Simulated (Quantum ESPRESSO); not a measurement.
**Ru (P6_3/mmc): phonons against volume**

Wanted: mode Grüneisen parameters of Ru and a free-energy fit over volumes.

Experimental results on record:
- volume expansion coefficient 22 1e-6/K near room temperature (given in “Thermal equation of state of ruthenium characterized by resistively heated diamond anvil cell”, 2019, pmc:6783540)

Program: Quantum ESPRESSO 7.5. Level of theory: DFT PBEsol, scalar-relativistic, plane waves, GBRV ultrasoft pseudopotentials. Results are calculated unless marked as measured.

## Step 1: Starting point

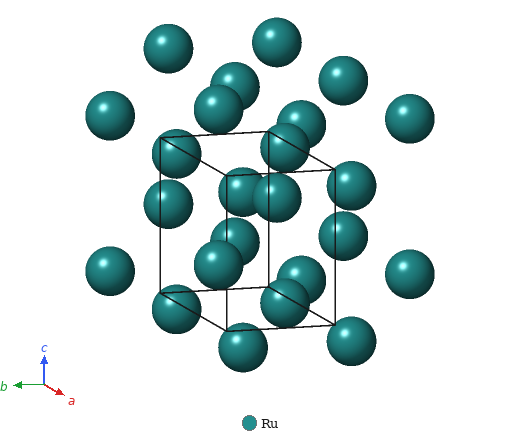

The cell as given, from a free direction (ruthenium teal). 3×2×2 cells are drawn.

## Step 2: Probe on a coarse mesh

Before spending time, one coarse run tells the gap and the pressure of the starting cell.

The input, probe.in:

```
&CONTROL
  calculation = 'scf'
  prefix      = 'x'
  outdir      = './tmp'
  pseudo_dir  = './pseudo'
  tprnfor     = .true.
  tstress     = .true.
  verbosity   = 'high'
/
&SYSTEM
  ibrav       = 0
  nat         = 2
  ntyp        = 1
  ecutwfc     = 40.0
  ecutrho     = 240.0
  occupations = 'smearing'
  smearing    = 'gaussian'
  degauss     = 0.01
/
&ELECTRONS
  conv_thr         = 1.0d-07
  mixing_beta      = 0.7
  electron_maxstep = 100
/
ATOMIC_SPECIES
 Ru    101.0700  Ru.upf
CELL_PARAMETERS angstrom
     2.705800000    0.000000000    0.000000000
    -1.352900000    2.343291538    0.000000000
     0.000000000    0.000000000    4.281900000
ATOMIC_POSITIONS crystal
 Ru     0.333333333   0.666666667   0.250000000
 Ru     0.666666667   0.333333333   0.750000000
K_POINTS automatic
 9 9 4 0 0 0
```

On the command line:

```
$ OMP_NUM_THREADS=1 mpirun -n 8 pw.x -nk 8 -in probe.in > probe.out
```

The log of the run:

```text
Program PWSCF v.7.5

     This program is part of the open-source Quantum ESPRESSO suite
     for quantum simulation of materials; please cite
         "P. Giannozzi et al., J. Phys.:Condens. Matter 21 395502 (2009);
         "P. Giannozzi et al., J. Phys.:Condens. Matter 29 465901 (2017);
         "P. Giannozzi et al., J. Chem. Phys. 152 154105 (2020);
     in publications or presentations arising from this work. More details at

     Message from routine setup:
     using ibrav=0 with symmetry is DISCOURAGED, use correct ibrav instead

     G-vector sticks info
     --------------------
     sticks:   dense  smooth     PW     G-vecs:    dense   smooth      PW
     Sum         433     295     91                11511     6279    1141

     Using Slab Decomposition

     bravais-lattice index     =            0
     lattice parameter (alat)  =       5.1132  a.u.
     unit-cell volume          =     183.2125 (a.u.)^3
     number of atoms/cell      =            2
     number of atomic types    =            1
     number of electrons       =        32.00
     number of Kohn-Sham states=           20
     kinetic-energy cutoff     =      40.0000  Ry
     charge density cutoff     =     240.0000  Ry
     scf convergence threshold =      1.0E-07
     mixing beta               =       0.7000
     number of iterations used =            8  plain     mixing
     Exchange-correlation= SLA  PW   PSX  PSC
                           (   1   4  10   8   0   0   0)

     celldm(1)=   5.113221  celldm(2)=   0.000000  celldm(3)=   0.000000
     celldm(4)=   0.000000  celldm(5)=   0.000000  celldm(6)=   0.000000

     crystal axes: (cart. coord. in units of alat)
               a(1) = (   1.000000   0.000000   0.000000 )
               a(2) = (  -0.500000   0.866025   0.000000 )
               a(3) = (   0.000000   0.000000   1.582489 )

     reciprocal axes: (cart. coord. in units 2 pi/alat)
               b(1) = (  1.000000  0.577350 -0.000000 )
               b(2) = (  0.000000  1.154701  0.000000 )
               b(3) = (  0.000000 -0.000000  0.631916 )

     PseudoPot. # 1 for Ru read from file:
     ./pseudo/Ru.upf
     Pseudo is Ultrasoft + core correction, Zval = 16.0
     Using radial grid of  967 points,  6 beta functions with:
                l(1) =   0
                l(2) =   0
                l(3) =   1
                l(4) =   1
                l(5) =   2
                l(6) =   2
     Q(r) pseudized with  8 coefficients,  rinner =    1.300   1.300   1.300
                                                       1.300   1.300

     atomic species   valence    mass     pseudopotential
     Ru               16.00   101.07000     Ru( 1.00)

     24 Sym. Ops., with inversion, found (12 have fractional translation)

                                    s                        frac. trans.

      isym =  1     identity

 cryst.   s( 1) = (     1          0          0      )
                  (     0          1          0      )
                  (     0          0          1      )

 cart.    s( 1) = (  1.0000000  0.0000000  0.0000000 )
                  (  0.0000000  1.0000000  0.0000000 )
                  (  0.0000000  0.0000000  1.0000000 )

      isym =  2     180 deg rotation - cart. axis [0,0,1]

 cryst.   s( 2) = (    -1          0          0      )    f =(  0.0000000 )
                  (     0         -1          0      )       (  0.0000000 )
                  (     0          0          1      )       ( -0.5000000 )

 cart.    s( 2) = ( -1.0000000  0.0000000  0.0000000 )    f =(  0.0000000 )
                  (  0.0000000 -1.0000000  0.0000000 )       (  0.0000000 )
                  (  0.0000000  0.0000000  1.0000000 )       ( -0.7912447 )

      isym =  3     180 deg rotation - cart. axis [0,1,0]

 cryst.   s( 3) = (    -1          0          0      )    f =(  0.0000000 )
                  (     1          1          0      )       (  0.0000000 )
                  (     0          0         -1      )       ( -0.5000000 )

 cart.    s( 3) = ( -1.0000000  0.0000000  0.0000000 )    f =(  0.0000000 )
                  (  0.0000000  1.0000000  0.0000000 )       (  0.0000000 )
                  (  0.0000000  0.0000000 -1.0000000 )       ( -0.7912447 )

      isym =  4     180 deg rotation - cart. axis [1,0,0]

 cryst.   s( 4) = (     1          0          0      )
                  (    -1         -1          0      )
                  (     0          0         -1      )

 cart.    s( 4) = (  1.0000000  0.0000000  0.0000000 )
                  (  0.0000000 -1.0000000  0.0000000 )
                  (  0.0000000  0.0000000 -1.0000000 )

      isym =  5      60 deg rotation - cryst. axis [0,0,1]

 cryst.   s( 5) = (     1          1          0      )    f =(  0.0000000 )
                  (    -1          0          0      )       (  0.0000000 )
                  (     0          0          1      )       ( -0.5000000 )

 cart.    s( 5) = (  0.5000000 -0.8660254  0.0000000 )    f =(  0.0000000 )
                  (  0.8660254  0.5000000  0.0000000 )       (  0.0000000 )
                  (  0.0000000  0.0000000  1.0000000 )       ( -0.7912447 )

      isym =  6      60 deg rotation - cryst. axis [0,0,-1]

 cryst.   s( 6) = (     0         -1          0      )    f =(  0.0000000 )
                  (     1          1          0      )       ( -0.0000000 )
                  (     0          0          1      )       ( -0.5000000 )

 cart.    s( 6) = (  0.5000000  0.8660254  0.0000000 )    f =(  0.0000000 )
                  ( -0.8660254  0.5000000  0.0000000 )       ( -0.0000000 )
                  (  0.0000000  0.0000000  1.0000000 )       ( -0.7912447 )

      isym =  7     120 deg rotation - cryst. axis [0,0,1]

 cryst.   s( 7) = (     0          1          0      )
                  (    -1         -1          0      )
                  (     0          0          1      )

 cart.    s( 7) = ( -0.5000000 -0.8660254  0.0000000 )
                  (  0.8660254 -0.5000000  0.0000000 )
                  (  0.0000000  0.0000000  1.0000000 )

      isym =  8     120 deg rotation - cryst. axis [0,0,-1]

 cryst.   s( 8) = (    -1         -1          0      )
                  (     1          0          0      )
                  (     0          0          1      )

 cart.    s( 8) = ( -0.5000000  0.8660254  0.0000000 )
                  ( -0.8660254 -0.5000000  0.0000000 )
                  (  0.0000000  0.0000000  1.0000000 )

      isym =  9     180 deg rotation - cryst. axis [1,-1,0]

 cryst.   s( 9) = (     0         -1          0      )    f =(  0.0000000 )
[...]
occupation numbers
[...]
k = 0.1111 0.1925 0.0000 (   775 PWs)   bands (ev):

[...]
occupation numbers
[...]
k = 0.1111 0.1925 0.1580 (   778 PWs)   bands (ev):

[...]
k = 0.1111 0.1925-0.3160 (   772 PWs)   bands (ev):

[...]
k = 0.1111 0.3208 0.0000 (   784 PWs)   bands (ev):

[...]
k = 0.1111 0.3208 0.1580 (   785 PWs)   bands (ev):

[...]
k = 0.1111 0.3208-0.3160 (   778 PWs)   bands (ev):

[...]
k = 0.1111 0.4491 0.0000 (   785 PWs)   bands (ev):

[...]
k = 0.1111 0.4491 0.1580 (   785 PWs)   bands (ev):

[...]
k = 0.1111 0.4491-0.3160 (   790 PWs)   bands (ev):

[...]
k = 0.1111 0.5774 0.0000 (   786 PWs)   bands (ev):

[...]
k = 0.1111 0.5774 0.1580 (   789 PWs)   bands (ev):

[...]
k = 0.1111 0.5774-0.3160 (   790 PWs)   bands (ev):

[...]
k = 0.2222 0.3849 0.0000 (   777 PWs)   bands (ev):

[...]
k = 0.2222 0.3849 0.1580 (   782 PWs)   bands (ev):

[...]
occupation numbers
[...]
k = 0.2222 0.3849-0.3160 (   794 PWs)   bands (ev):

[...]
occupation numbers
[...]
k = 0.2222 0.5132 0.0000 (   783 PWs)   bands (ev):

[...]
occupation numbers
[...]
k = 0.2222 0.5132 0.1580 (   785 PWs)   bands (ev):

[...]
occupation numbers
[...]
k = 0.2222 0.5132-0.3160 (   788 PWs)   bands (ev):

[...]
25.0911  25.0911  29.8090  29.8090

     occupation numbers
[...]
0.0000   0.0000   0.0000   0.0000

          k = 0.3333 0.5774 0.0000 (   777 PWs)   bands (ev):

[...]
24.6318  25.0688  30.6085  30.7890

     occupation numbers
[...]
0.0000   0.0000   0.0000   0.0000

          k = 0.3333 0.5774 0.1580 (   777 PWs)   bands (ev):

   -49.2508 -49.2508 -19.6433 -19.6433 -19.5977 -19.3380 -19.1273 -19.1273
    18.4751  19.0769  19.0769  19.8477  20.8136  20.8136  22.3791  23.7938
    24.7644  24.7644  31.2553  31.2553

     occupation numbers
     1.0000   1.0000   1.0000   1.0000   1.0000   1.0000   1.0000   1.0000
     1.0000   1.0000   1.0000   1.0000   1.0000   1.0000   1.0000   0.4342
     0.0000   0.0000   0.0000   0.0000

          k = 0.3333 0.5774-0.3160 (   780 PWs)   bands (ev):

   -49.2507 -49.2507 -19.7370 -19.7370 -19.4691 -19.4691 -19.0279 -19.0279
    18.8926  18.8926  19.4768  19.4768  20.8806  20.8806  22.4258  22.4258
    24.8486  24.8486  32.0185  32.0185

     occupation numbers
     1.0000   1.0000   1.0000   1.0000   1.0000   1.0000   1.0000   1.0000
     1.0000   1.0000   1.0000   1.0000   1.0000   1.0000   1.0000   1.0000
     0.0000   0.0000   0.0000   0.0000

     the Fermi energy is    23.7778 ev

!    total energy              =    -388.49280196 Ry
     estimated scf accuracy    <       0.00000004 Ry
     smearing contrib. (-TS)   =      -0.00131455 Ry
     internal energy E=F+TS    =    -388.49148740 Ry

     The total energy is F=E-TS. E is the sum of the following terms:
     one-electron contribution =     -65.12695655 Ry
     hartree contribution      =      56.15167398 Ry
     xc contribution           =     -51.53179194 Ry
     ewald contribution        =    -327.98441289 Ry

     convergence has been achieved in   7 iterations

     negative rho (up, down):  1.514E-01 0.000E+00

     Forces acting on atoms (cartesian axes, Ry/au):

     atom    1 type  1   force =     0.00000000    0.00000000    0.00000000
     atom    2 type  1   force =     0.00000000    0.00000000    0.00000000
     The non-local contrib.  to forces
     atom    1 type  1   force =    -0.00000000    0.00000000    0.00000000
     atom    2 type  1   force =     0.00000000   -0.00000000    0.00000000
     The ionic contribution  to forces
     atom    1 type  1   force =     0.00000001   -0.00000000    0.00000000
     atom    2 type  1   force =    -0.00000001    0.00000000   -0.00000000
     The local contribution  to forces
     atom    1 type  1   force =     0.00000016   -0.00000009   -0.00000008
     atom    2 type  1   force =    -0.00000047    0.00000027   -0.00000008
     The core correction contribution to forces
     atom    1 type  1   force =    -0.00000000    0.00000000    0.00000000
     atom    2 type  1   force =     0.00000001   -0.00000001    0.00000000
     The Hubbard contrib.    to forces
     atom    1 type  1   force =     0.00000000    0.00000000    0.00000000
     atom    2 type  1   force =     0.00000000    0.00000000    0.00000000
     The SCF correction term to forces
     atom    1 type  1   force =     0.00000000   -0.00000000   -0.00000000
     atom    2 type  1   force =    -0.00000000    0.00000000   -0.00000000

     Total force =     0.000000     Total SCF correction =     0.000000

     Computing stress (Cartesian axis) and pressure

     negative rho (up, down):  1.514E-01 0.000E+00
          total   stress  (Ry/bohr**3)                   (kbar)     P=      -64.06
  -0.00037209   0.00000000   0.00000000          -54.74        0.00        0.00
   0.00000000  -0.00037209   0.00000000            0.00      -54.74        0.00
   0.00000000   0.00000000  -0.00056222            0.00        0.00      -82.70

     kinetic stress (kbar)  61301.98     -0.00      0.00
                               -0.00  61301.98      0.00
                                0.00      0.00  61162.90

     local   stress (kbar) -40111.72     -0.00     -0.00
                               -0.00 -40111.72      0.00
                               -0.00      0.00 -44966.45

     nonloc. stress (kbar)  65689.53      0.00     -0.00
                                0.00  65689.53      0.00
                               -0.00      0.00  65543.45

     hartree stress (kbar)  14482.16      0.00      0.00
                                0.00  14482.16      0.00
                                0.00      0.00  16121.01

     exc-cor stress (kbar)  -2695.65     -0.00      0.00
                               -0.00  -2695.65     -0.00
                                0.00     -0.00  -2693.68

     corecor stress (kbar)  -9783.04      0.00     -0.00
                                0.00  -9783.04      0.00
                               -0.00      0.00  -9780.54

     ewald   stress (kbar) -88938.00      0.00     -0.00
                                0.00 -88938.00      0.00
                               -0.00      0.00 -85469.40

     hubbard stress (kbar)      0.00      0.00      0.00
                                0.00      0.00      0.00
                                0.00      0.00      0.00

     DFT-D   stress (kbar)      0.00      0.00      0.00
[...]
XDM     stress (kbar)      0.00      0.00      0.00
[...]
dft-nl  stress (kbar)      0.00      0.00      0.00
                                0.00      0.00      0.00
                                0.00      0.00      0.00

     TS-vdW  stress (kbar)      0.00      0.00      0.00
                                0.00      0.00      0.00
                                0.00      0.00      0.00

     MDB     stress (kbar)      0.00      0.00      0.00
                                0.00      0.00      0.00
                                0.00      0.00      0.00

     3D-RISM stress (kbar)      0.00      0.00      0.00
                                0.00      0.00      0.00
                                0.00      0.00      0.00

     Writing all to output data dir ./tmp/x.save/ :
     XML data file, charge density, pseudopotentials, collected wavefunctions

   JOB DONE.
```

It took 3.2 s on 8 MPI ranks of Intel Xeon 6975P-C (Granite Rapids), shared host; 17 s of CPU time.

This step gave:

```
volume per atom   : 13.57 Å³
pressure          : -6.406 GPa
gap on the k-mesh : 0 eV
```

The start is under -6.4 GPa at this level and looks like a metal on this mesh.

(Part 1 of 7 ends here.)

[Logs are printed without paths, hosts, clocks, repeated set-up lines and the standing remarks that a program may print on its own settings, such as how far it seeks lower states.]

[Hosts, paths, dates, database ids (printed as entryN), source tags and the programs' standing remarks are cut or masked in the printed files.]

[A step with changed settings may run another functional than the one named; its input shows which.]

[Pressures of single members of a volume series are the stress at the run's cutoff; with an incomplete basis they can lie off −dE/dV of the same runs, and they are not shown converged.]
